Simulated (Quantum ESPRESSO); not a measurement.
# Angle-resolved view of monolayer HfNCl, strain -3 %

How far below the vacuum do the levels of monolayer HfNCl, strain -3 % lie, and where along the normal do they sit? Spin–orbit coupling is left out of the bands unless a step names it.

Method: DFT, PBEsol, plane waves, ultrasoft GBRV pseudopotentials, scalar-relativistic, in Quantum ESPRESSO 7.5.

**1. Starting point**

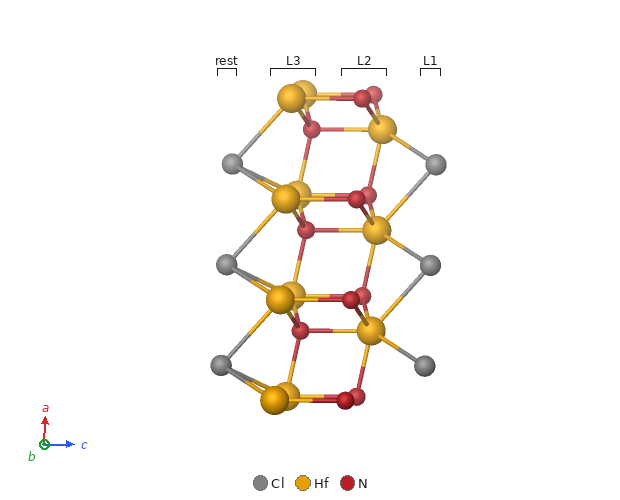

Start, viewed from the side, with the c axis across the page; chlorine grey, hafnium orange, nitrogen red. 3×1×1 cells are drawn. Some periodic images of atoms are drawn too.

The cell holds 6 atoms: 2 Cl, 2 Hf and 2 N. Cell: a = 3.458 Å, b = 3.458 Å, c = 21.205 Å, α = 90.0°, β = 90.0°, γ = 120.0°. It derives from HfNCl. How the cell was made: sheets cut from a layered crystal; 1 sheet; biaxial strain (%): -3. Regions: L1, 1 atom (1 Cl); L2, 2 atoms (1 N and 1 Hf); L3, 2 atoms (1 Hf and 1 N); rest, 1 atom (1 Cl). Vacuum lies along c.

As a file:

```cif
data_structure
_symmetry_space_group_name_H-M 'P 1'
_symmetry_Int_Tables_number 1
_cell_length_a 3.4576
_cell_length_b 3.4576
_cell_length_c 21.2052
_cell_angle_alpha 90.000
_cell_angle_beta 90.000
_cell_angle_gamma 120.000
_cell_volume 219.55
loop_
_atom_site_label
_atom_site_type_symbol
_atom_site_fract_x
_atom_site_fract_y
_atom_site_fract_z
_atom_site_occupancy
Cl1 Cl 0.33333 0.66667 0.64631 1
Hf2 Hf 0.66667 0.33333 0.56121 1
N3 N 0.00000 0.00000 0.54027 1
N4 N 0.66667 0.33333 0.45973 1
Hf5 Hf 0.00000 0.00000 0.43879 1
Cl6 Cl 0.33333 0.66667 0.35369 1
```

**2. Relaxation**

Levels and vacuum steps follow bond lengths, so the atoms are relaxed first. A dispersion term is on.

Input file relax.in:

```
&control
  calculation = 'relax'
  prefix = 'pes'
  outdir = './tmp'
  pseudo_dir = './pp'
  tprnfor = .true.
  nstep = 45
  forc_conv_thr = 0.00117
/
&system
  ibrav = 0
  nat = 6
  ntyp = 3
  ecutwfc = 40.0
  ecutrho = 200.0
  occupations = 'smearing'
  nbnd = 32
  smearing = 'fd'
  degauss = 0.00147
  vdw_corr = 'dft-d3'
  dftd3_version = 4
/
&electrons
  conv_thr = 3.6e-08
  mixing_beta = 0.3
  electron_maxstep = 120
  mixing_mode = 'local-TF'
/
&ions
/
ATOMIC_SPECIES
Cl 35.4500 cl_pbesol_v1.4.uspp.F.UPF
Hf 178.4900 hf_pbesol_v1.uspp.F.UPF
N 14.0070 n_pbesol_v1.2.uspp.F.UPF
CELL_PARAMETERS angstrom
 3.457649290 0.000000000 0.000000000
 -1.728824645 2.994412122 0.000000000
 0.000000000 0.000000000 21.205206775
ATOMIC_POSITIONS crystal
Cl 0.333333333 0.666666667 0.646313281
Hf 0.666666667 0.333333333 0.561207377
N 0.000000000 0.000000000 0.540272788
N 0.666666667 0.333333333 0.459727212
Hf 0.000000000 0.000000000 0.438792623
Cl 0.333333333 0.666666667 0.353686719
K_POINTS automatic
6 6 1 0 0 0
```

Launch:

```bash
> OMP_NUM_THREADS=1 mpirun -n 4 pw.x -nk 4 -in relax.in > relax.out
```

The program printed:

```text
Program PWSCF v.7.5 starts

     This program is part of the open-source Quantum ESPRESSO suite
     for quantum simulation of materials; please cite
         "P. Giannozzi et al., J. Phys.:Condens. Matter 21 395502 (2009);
         "P. Giannozzi et al., J. Phys.:Condens. Matter 29 465901 (2017);
         "P. Giannozzi et al., J. Chem. Phys. 152 154105 (2020);
          URL
     in publications or presentations arising from this work. More details at

     Parallel version (MPI & OpenMP), running on       4 processor cores
     Number of MPI processes:                 4
     Threads/MPI process:                     1

     MPI processes distributed on     1 nodes
     122708 MiB available memory on the printing compute node when the environment starts

     Current dimensions of program PWSCF are:
     Max number of different atomic species (ntypx) = 10
     Max number of k-points (npk) =  40000
     Max angular momentum in pseudopotentials (lmaxx) =  4
     Message from routine setup:
     using ibrav=0 with symmetry is DISCOURAGED, use correct ibrav instead

     K-points division:     npool     =       4
     Subspace diagonalization in iterative solution of the eigenvalue problem:
     a serial algorithm will be used

     G-vector sticks info
     --------------------
     sticks:   dense  smooth     PW     G-vecs:    dense   smooth      PW
     Sum         583     475    151                70819    50591    8483

     Using Slab Decomposition

     bravais-lattice index     =            0
     lattice parameter (alat)  =       6.5340  a.u.
     unit-cell volume          =    1481.6022 (a.u.)^3
     number of atoms/cell      =            6
     number of atomic types    =            3
     number of electrons       =        48.00
     number of Kohn-Sham states=           32
     kinetic-energy cutoff     =      40.0000  Ry
     charge density cutoff     =     200.0000  Ry
     scf convergence threshold =      3.6E-08
     mixing beta               =       0.3000
     number of iterations used =            8  local-TF  mixing
     energy convergence thresh.=      1.0E-04
     force convergence thresh. =      1.2E-03
     Exchange-correlation= SLA  PW   PSX  PSC
                           (   1   4  10   8   0   0   0)
     nstep                     =           45

     celldm(1)=   6.534010  celldm(2)=   0.000000  celldm(3)=   0.000000
     celldm(4)=   0.000000  celldm(5)=   0.000000  celldm(6)=   0.000000

     crystal axes: (cart. coord. in units of alat)
               a(1) = (   1.000000   0.000000   0.000000 )
               a(2) = (  -0.500000   0.866025   0.000000 )
               a(3) = (   0.000000   0.000000   6.132839 )

     reciprocal axes: (cart. coord. in units 2 pi/alat)
               b(1) = (  1.000000  0.577350 -0.000000 )
               b(2) = (  0.000000  1.154701  0.000000 )
               b(3) = (  0.000000 -0.000000  0.163057 )

     PseudoPot. # 1 for Cl read from file:
     ./pp/cl_pbesol_v1.4.uspp.F.UPF
     Pseudo is Ultrasoft + core correction, Zval =  7.0
     Generated by new atomic code, or converted to UPF format
     Using radial grid of  909 points,  6 beta functions with:
                l(1) =   0
                l(2) =   0
                l(3) =   1
                l(4) =   1
                l(5) =   2
                l(6) =   2
     Q(r) pseudized with  8 coefficients,  rinner =    1.300   1.300   1.300
                                                       1.300   1.300

     PseudoPot. # 2 for Hf read from file:
     ./pp/hf_pbesol_v1.uspp.F.UPF
     Pseudo is Ultrasoft + core correction, Zval = 12.0
     Generated by new atomic code, or converted to UPF format
     Using radial grid of  921 points,  8 beta functions with:
                l(1) =   0
                l(2) =   0
                l(3) =   0
                l(4) =   1
                l(5) =   1
                l(6) =   2
                l(7) =   2
                l(8) =   3
     Q(r) pseudized with  6 coefficients,  rinner =    1.200   1.200   1.200
                                                       1.200   1.200   1.200
                                                       1.200

     PseudoPot. # 3 for N  read from file:
     ./pp/n_pbesol_v1.2.uspp.F.UPF
     Pseudo is Ultrasoft + core correction, Zval =  5.0
     Generated by new atomic code, or converted to UPF format
     Using radial grid of  729 points,  4 beta functions with:
                l(1) =   0
                l(2) =   0
                l(3) =   1
                l(4) =   1
     Q(r) pseudized with  8 coefficients,  rinner =    0.900   0.900   0.900

     atomic species   valence    mass     pseudopotential
     Cl                7.00    35.45000     Cl( 1.00)
     Hf               12.00   178.49000     Hf( 1.00)
     N                 5.00    14.00700     N ( 1.00)

     12 Sym. Ops., with inversion, found ( 6 have fractional translation)

   Cartesian axes

     site n.     atom                  positions (alat units)
         1        Cl     tau(   1) = (  -0.0000000   0.5773503   3.9637354  )
         2        Hf     tau(   2) = (   0.5000000   0.2886751   3.4417945  )
         3        N      tau(   3) = (   0.0000000   0.0000000   3.3134061  )
         4        N      tau(   4) = (   0.5000000   0.2886751   2.8194330  )
         5        Hf     tau(   5) = (   0.0000000   0.0000000   2.6910446  )
         6        Cl     tau(   6) = (  -0.0000000   0.5773503   2.1691037  )

     --------------------------------------------
     DFT-D3 Dispersion Correction (3-body terms):
     --------------------------------------------
       Reference C6 values for interpolation:

         atom   Coordination number   C6
         N          0.000            50.54
         N          0.994            44.25
         N          2.014            39.35
         N          2.990            31.16
         Cl         0.000           184.69
         Cl         0.997           180.80
         Hf         0.000          2882.48
         Hf         1.925          1560.77
         Hf         3.884           841.95

       Values used:

         atom   Coordination number  R0_AB[au]  C6      C8
         Cl         3.063            2.933    180.80   7543.49
         Hf        13.878            4.011    841.95 170130.07
         N          4.143            2.478     31.16    687.49
         N          4.143            2.478     31.16    687.49
         Hf        13.878            4.011    841.95 170130.07
         Cl         3.063            2.933    180.80   7543.49

         Molecular C6 ( Ry / a.u.^6 ) =      9120.54

[...]
Total force =     0.004618     Total SCF correction =     0.000062
     Energy error            =      1.6E-04 Ry
     Gradient error          =      2.3E-03 Ry/Bohr

     number of scf cycles    =   6
     number of bfgs steps    =   5

     energy             old  =    -424.5973163591 Ry
     energy             new  =    -424.5974751798 Ry

     CASE: energy            _new < energy            _old

     new trust radius        =       0.0100447222 bohr
     new conv_thr            =       0.0000000006 Ry

ATOMIC_POSITIONS (crystal)
[...]
Hf               0.0000000000        0.0000000000        0.4370944824
Cl               0.3333333330        0.6666666670        0.3515799270

     XML data file
     NEW-OLD atomic charge density approx. for the potential

     Check: negative core charge=   -0.000017

[...]
per-process dynamical memory:    89.9 Mb

     Self-consistent Calculation

[...]
total energy              =    -424.59750074 Ry
[...]
iteration #  6     ecut=    40.00 Ry     beta= 0.30
     Davidson diagonalization with overlap
     ethr =  2.20E-09,  avg # of iterations =  1.0

[...]
total cpu time spent up to now is      260.7 secs

     total energy              =    -424.59750052 Ry
     estimated scf accuracy    <       0.00000094 Ry

     iteration #  7     ecut=    40.00 Ry     beta= 0.30
     Davidson diagonalization with overlap
     ethr =  1.95E-09,  avg # of iterations =  2.1

     negative rho (up, down):  2.434E-01 0.000E+00

     total cpu time spent up to now is      263.5 secs

     total energy              =    -424.59750057 Ry
     estimated scf accuracy    <       0.00000067 Ry

     iteration #  8     ecut=    40.00 Ry     beta= 0.30
     Davidson diagonalization with overlap
     ethr =  1.39E-09,  avg # of iterations =  1.7

     negative rho (up, down):  2.434E-01 0.000E+00

     total cpu time spent up to now is      266.4 secs

     total energy              =    -424.59750046 Ry
     estimated scf accuracy    <       0.00000025 Ry

     iteration #  9     ecut=    40.00 Ry     beta= 0.30
     Davidson diagonalization with overlap
     ethr =  5.16E-10,  avg # of iterations =  3.0

     negative rho (up, down):  2.434E-01 0.000E+00

     total cpu time spent up to now is      269.4 secs

     total energy              =    -424.59750053 Ry
     estimated scf accuracy    <       0.00000015 Ry

     iteration # 10     ecut=    40.00 Ry     beta= 0.30
     Davidson diagonalization with overlap
     ethr =  3.10E-10,  avg # of iterations =  1.0

     negative rho (up, down):  2.434E-01 0.000E+00

     total cpu time spent up to now is      272.1 secs

     total energy              =    -424.59750050 Ry
     estimated scf accuracy    <       0.00000007 Ry

     iteration # 11     ecut=    40.00 Ry     beta= 0.30
     Davidson diagonalization with overlap
     ethr =  1.47E-10,  avg # of iterations =  2.9

     negative rho (up, down):  2.433E-01 0.000E+00

     total cpu time spent up to now is      274.8 secs

     total energy              =    -424.59750052 Ry
     estimated scf accuracy    <          7.0E-09 Ry

     iteration # 12     ecut=    40.00 Ry     beta= 0.30
     Davidson diagonalization with overlap
     ethr =  1.45E-11,  avg # of iterations =  2.3

     negative rho (up, down):  2.433E-01 0.000E+00

     total cpu time spent up to now is      277.3 secs

     total energy              =    -424.59750052 Ry
     estimated scf accuracy    <          6.4E-10 Ry

     iteration # 13     ecut=    40.00 Ry     beta= 0.30
     Davidson diagonalization with overlap
     ethr =  1.33E-12,  avg # of iterations =  3.7

     negative rho (up, down):  2.433E-01 0.000E+00

     total cpu time spent up to now is      279.3 secs

     End of self-consistent calculation

          k = 0.0000 0.0000 0.0000 (  6381 PWs)   bands (ev):

[...]
k = 0.0000 0.1925 0.0000 (  6369 PWs)   bands (ev):

[...]
k = 0.0000 0.3849 0.0000 (  6314 PWs)   bands (ev):

[...]
k = 0.0000-0.5774 0.0000 (  6314 PWs)   bands (ev):

[...]
k = 0.1667 0.2887 0.0000 (  6339 PWs)   bands (ev):

[...]
k = 0.1667 0.4811 0.0000 (  6320 PWs)   bands (ev):

   -60.3043 -60.2978 -29.4058 -29.3867 -29.1637 -29.0999 -29.0543 -29.0079
   -14.1005 -14.0861 -12.3582 -11.9121  -4.9428  -3.9682  -3.7364  -3.5245
    -3.1868  -3.0265  -2.5718  -2.0432  -1.7332  -1.3266  -0.6224  -0.1385
     3.5524   4.4947   5.4389   5.6445   6.0530   6.3070   6.9407   7.6413

          k = 0.3333 0.5774 0.0000 (  6324 PWs)   bands (ev):

   -60.2991 -60.2991 -29.3730 -29.3730 -29.2573 -29.1509 -29.0412 -29.0412
   -14.0092 -14.0059 -12.0146 -12.0146  -4.3544  -4.3544  -3.5570  -3.5109
    -3.5109  -2.9235  -2.9036  -2.0533  -2.0533  -1.0883  -1.0883   0.0547
     2.8074   3.8226   5.6507   5.6507   6.6167   6.8255   7.6089   7.6089

     the Fermi energy is     1.4319 ev

!    total energy              =    -424.59750052 Ry
     estimated scf accuracy    <          3.7E-10 Ry
     smearing contrib. (-TS)   =       0.00000000 Ry
     internal energy E=F+TS    =    -424.59750052 Ry

     The total energy is F=E-TS. E is the sum of the following terms:
     one-electron contribution =   -2375.89052374 Ry
     hartree contribution      =    1193.78807534 Ry
     xc contribution           =    -180.43563627 Ry
     ewald contribution        =     938.02826758 Ry
     DFT-D3 Dispersion         =      -0.08768344 Ry

     convergence has been achieved in  13 iterations

     negative rho (up, down):  2.433E-01 0.000E+00

     Forces acting on atoms (cartesian axes, Ry/au):

     atom    1 type  1   force =    -0.00000000   -0.00000000   -0.00014817
     atom    2 type  2   force =     0.00000000    0.00000000   -0.00021495
     atom    3 type  3   force =     0.00000000    0.00000000    0.00105589
     atom    4 type  3   force =     0.00000000    0.00000000   -0.00105589
     atom    5 type  2   force =     0.00000000    0.00000000    0.00021495
     atom    6 type  1   force =    -0.00000000    0.00000000    0.00014817

     Total force =     0.001538     Total SCF correction =     0.000030
     Energy error            =      2.5E-05 Ry
     Gradient error          =      1.1E-03 Ry/Bohr

     bfgs converged in   7 scf cycles and   6 bfgs steps
     (criteria: energy <  1.0E-04 Ry, force <  1.2E-03 Ry/Bohr)

     End of BFGS Geometry Optimization

     Final energy             =    -424.5975005225 Ry

     File ./tmp/pes.bfgs deleted, as requested
Begin final coordinates

ATOMIC_POSITIONS (crystal)
Cl               0.3333333330        0.6666666670        0.6484200730
Hf               0.6666666670        0.3333333330        0.5629055176
N                0.0000000000        0.0000000000        0.5401329742
N                0.6666666670        0.3333333330        0.4598670258
Hf               0.0000000000        0.0000000000        0.4370944824
Cl               0.3333333330        0.6666666670        0.3515799270
End final coordinates

     XML data file, charge density, pseudopotentials, collected wavefunctions

     Called by init_run:

     Called by electrons:

     Called by c_bands:

     Called by *egterg:

     Called by h_psi:
                                        0.00s GPU  (     720 calls)

     General routines

     Parallel routines

=------------------------------------------------------------------------------=
   JOB DONE.
=------------------------------------------------------------------------------=
Note: The following floating-point exceptions are signalling: IEEE_UNDERFLOW_FLAG
Note: The following floating-point exceptions are signalling: IEEE_UNDERFLOW_FLAG
Note: The following floating-point exceptions are signalling: IEEE_UNDERFLOW_FLAG
Note: The following floating-point exceptions are signalling: IEEE_UNDERFLOW_FLAG
```

Elapsed: 4.7 min, on 4 MPI ranks of Intel Xeon at 2.70GHz, shared host; 19 min of CPU time.

Step by step:

```tsv
step	energy less that of the first step (eV)	largest force (eV/Å)
1	0.0000	0.6490
2	-0.0142	0.2769
3	-0.0205	0.2155
4	-0.0231	0.1812
5	-0.0254	0.1272
6	-0.0276	0.0601
7	-0.0279	0.0271
```

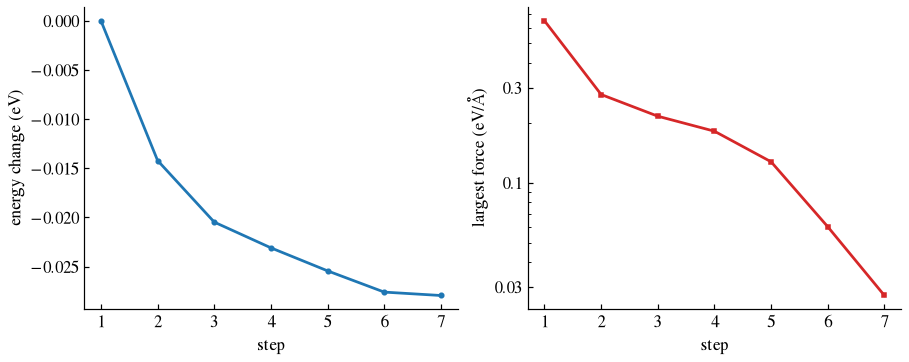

Energy and largest force along the relaxation.

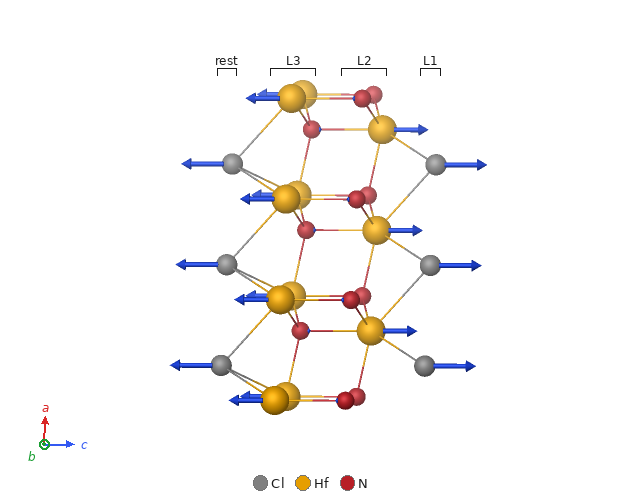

Displacements in the relaxation, exaggerated; the longest in the cell stands for 0.04 Å. 3×1×1 cells are drawn. Some periodic images of atoms are drawn too.

The atoms that moved most (Å):

```tsv
atom	dx	dy	dz	length
Cl6	0.000	0.000	-0.045	0.045
Cl1	0.000	0.000	0.045	0.045
Hf2	0.000	0.000	0.036	0.036
Hf5	0.000	0.000	-0.036	0.036
```

Final coordinates:

```xyz
6
Lattice="3.4576 0.0000 0.0000 -1.7288 2.9944 0.0000 0.0000 0.0000 21.2052" Properties=species:S:1:pos:R:3
Cl    0.0000    1.9963   13.7499
Hf    1.7288    0.9981   11.9365
N     0.0000    0.0000   11.4536
N     1.7288    0.9981    9.7516
Hf    0.0000    0.0000    9.2687
Cl    0.0000    1.9963    7.4553
```

A gap read on the k-mesh alone can miss the band edges.

Numbers from this step:

- free energy: -5776.9433 eV
- Fermi energy: 1.432 eV
- gap on the k-mesh: 2.392 eV

The relaxation ends 4.7 meV an atom lower, with a largest force of 0.027 eV/Å.

(Continued in part 2 of 3.)

[Logs are printed without paths, hosts, clocks, repeated set-up lines and the standing remarks that a program may print on its own settings, such as how far it seeks lower states.]

[Hosts, paths, dates, database ids (printed as entryN), source tags and the programs' standing remarks are cut or masked in the printed files.]

[Maps of the electrostatic potential energy from the unnamed code leave out the sawtooth potential of an applied field or a dipole correction, so their vacuum need not be flat; work functions include it.]
